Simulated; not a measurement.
**ZrO$_{2}$: density, localisation and related maps**

Input

```
crystal:
  lattice:
    - [5.0800998043, 0.0, 0.0]
    - [0.0, 4.8867636587, 0.0]
    - [0.0, 0.0, 5.4670150682]
  atoms:
    - { symbol: Zr, position: [0.9685897883, 0.7322953054, 0.7534542662] }
    - { symbol: Zr, position: [0.0314102117, 0.2677046946, 0.2534542662] }
    - { symbol: Zr, position: [0.4685897883, 0.2677046946, 0.7534542662] }
    - { symbol: Zr, position: [0.5314102117, 0.7322953054, 0.2534542662] }
    - { symbol: O, position: [0.6319809263, 0.9283033979, 0.8902034224] }
    - { symbol: O, position: [0.3680190737, 0.0716966021, 0.3902034224] }
    - { symbol: O, position: [0.1319809263, 0.0716966021, 0.8902034224] }
    - { symbol: O, position: [0.8680190737, 0.9283033979, 0.3902034224] }
    - { symbol: O, position: [0.7659258787, 0.4605949901, 0.0003423114] }
    - { symbol: O, position: [0.2340741213, 0.5394050099, 0.5003423114] }
    - { symbol: O, position: [0.2659258787, 0.5394050099, 0.0003423114] }
    - { symbol: O, position: [0.7340741213, 0.4605949901, 0.5003423114] }
basis:
  ecutwfc: 520.0
kpoints:
  mp_grid: { grid: [6, 6, 6] }
hamiltonian:
  xc: lda
  pseudopotentials: { kind: paw, paw: { folder: soft_1 } }
scf:
  occupations: { method: gaussian, width: 0.05 }
output:
  forces: true
  stress: true
  eigenvalues: true
  write_density: true
  write_potential: true
  elf: true
  volumetric_format: npy
```

Run with:

```sh
dft run input.yaml --threads 4 --pin off --max-ram 8192MiB --backend cpu --events-out ev --progress --plain --runs-dir out
```

Below, planes, directions and counts refer to the conventional cell (a = 5.08 Å, b = 4.89 Å, c = 5.47 Å, α = 90.00°, β = 90.00°, γ = 90.00°).

Space group Pca2₁; not relaxed (largest force 0.5 eV/Å); computed pressure about −6 GPa in this cell; PAW files of the earlier set (soft_1).

The calculation used DFT LDA, scalar-relativistic, plane waves, PAW.

In a PAW calculation such maps are meaningful between the atoms, not at the nuclei.

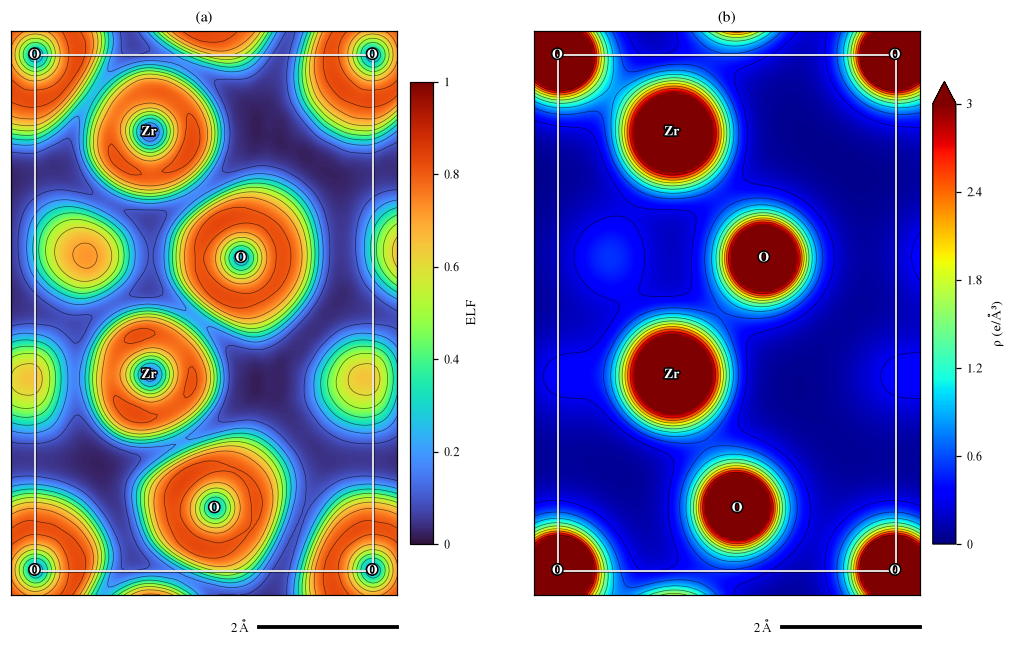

Figure 1. (a) electron localisation function; (b) valence electron density on the (101̄) plane of the conventional cell.

**Describe what can be read from this map.**

The plane passes through Zr and O nuclei.
Atoms just off the plane (O, 0.9 Å away) can leave unmarked features too.
Zr–O (2.00 Å): ρ at the midpoint is about 0.88 e/Å³; the ELF peaks at about 0.80 in the valence shell of O, 0.6 Å from its nucleus, and drops to about 0.25 between the two atoms; no shared electron pair shows on this line.
Zr–O (2.15 Å): ρ at the midpoint is about 0.61 e/Å³; the ELF peaks at about 0.85 in the valence shell of O, 0.6 Å from its nucleus, and drops to about 0.20 between the two atoms (no localised pair shows between them).
Zr–O (2.26 Å): ρ is about 0.47 e/Å³ halfway; the ELF peaks at about 0.85 in the valence shell of O, 0.6 Å from its nucleus, and drops to about 0.15 between the two atoms (no shared electron pair shows on this line).
Between the atoms the lowest density in this plane is 0.04 e/Å³.
The features right at Zr lie inside the PAW spheres, where the map follows smoothed inner orbitals and isn't to be read closely.

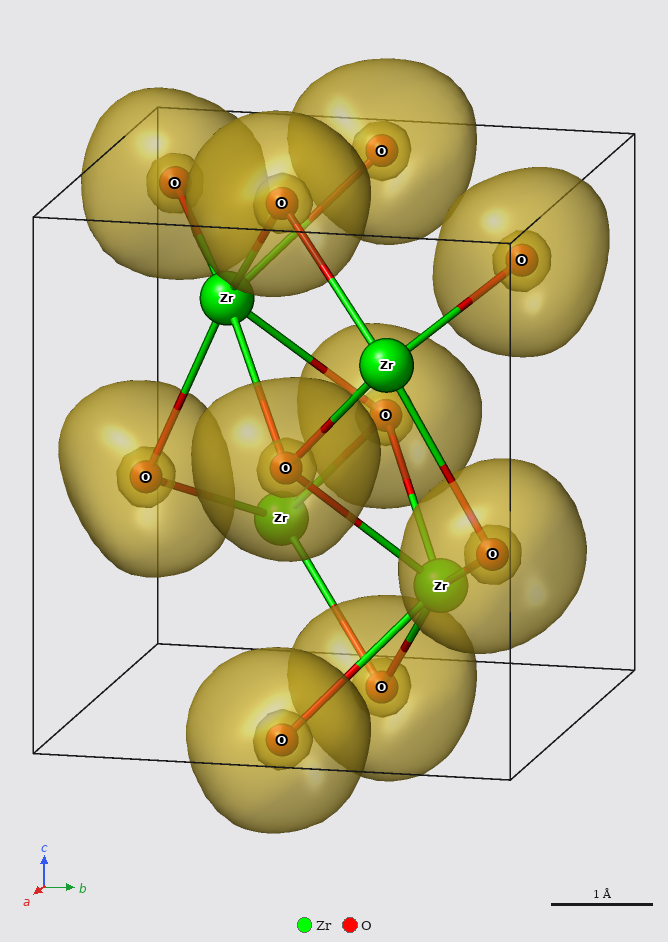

Figure 2. Isosurface of the electron localisation function at 0.6 (yellow), seen slightly off an axis. Core shells and regions of very low density are left out. Sticks mark near contacts.

**What do the ELF domains correspond to?**

The surface consists of eight regions wrapped around O (the valence shell of each), counted in one cell of 12 atoms. Any copies at cell faces, edges or corners count once. Profiles from the grid: Zr–O (2.10 Å): the ELF peaks at about 0.80 in the valence shell of O, 0.6 Å from its nucleus, and drops to about 0.20 between the two atoms (no localised pair shows between them).

**Does the calculation give a band gap?**

It is gapped, with a Kohn–Sham gap of 3.4 eV on the k-point mesh, an upper bound to the gap of this method.

Timing: the LDA single point behind this (12 atoms in its input) took 6.5 s (wall time) on 4 threads of AMD EPYC 9R45 (Zen 5), with a peak memory of 0.89 GiB. The host was shared with other jobs. The program was a development build.
